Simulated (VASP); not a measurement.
# TaSe₂: electron bands

Two layers of TaSe₂; a = 3.437 Å in the plane. The bands below were taken from a PBEsol calculation by VASP (a plane-wave cutoff of 300 eV and 9 × 9 × 1 k-points). Dots are the computed points. Zero is the Fermi level.

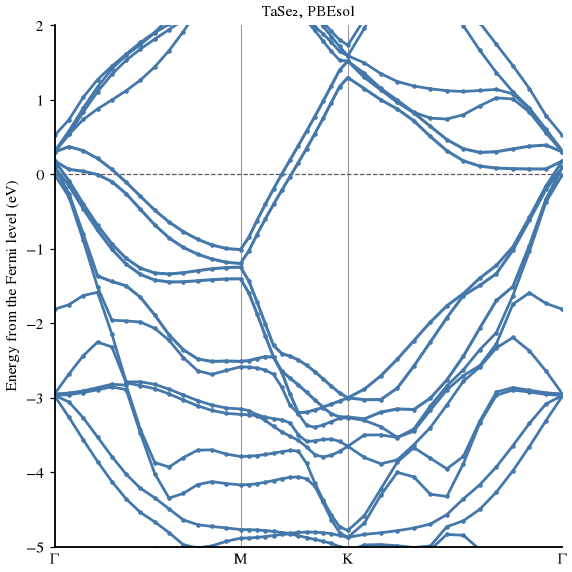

There is no gap: five bands pass through the Fermi level on the path. The lowest of them runs from −3.28 eV between K and Γ (about 8 % of the way from K) to 0.09 eV at Γ. Another, higher up, runs from −3.12 eV between K and M (about 23 % of the way from K) to 0.09 eV at Γ. Spin–orbit coupling is left out.

The run (VASP, SCF, bands and DOS, PBEsol, TaSe2, 6 atoms, k-mesh 9×9×1, cutoff 300 eV) took 40 s on 2 MPI ranks of Intel Xeon 6975P-C (Granite Rapids), shared host.
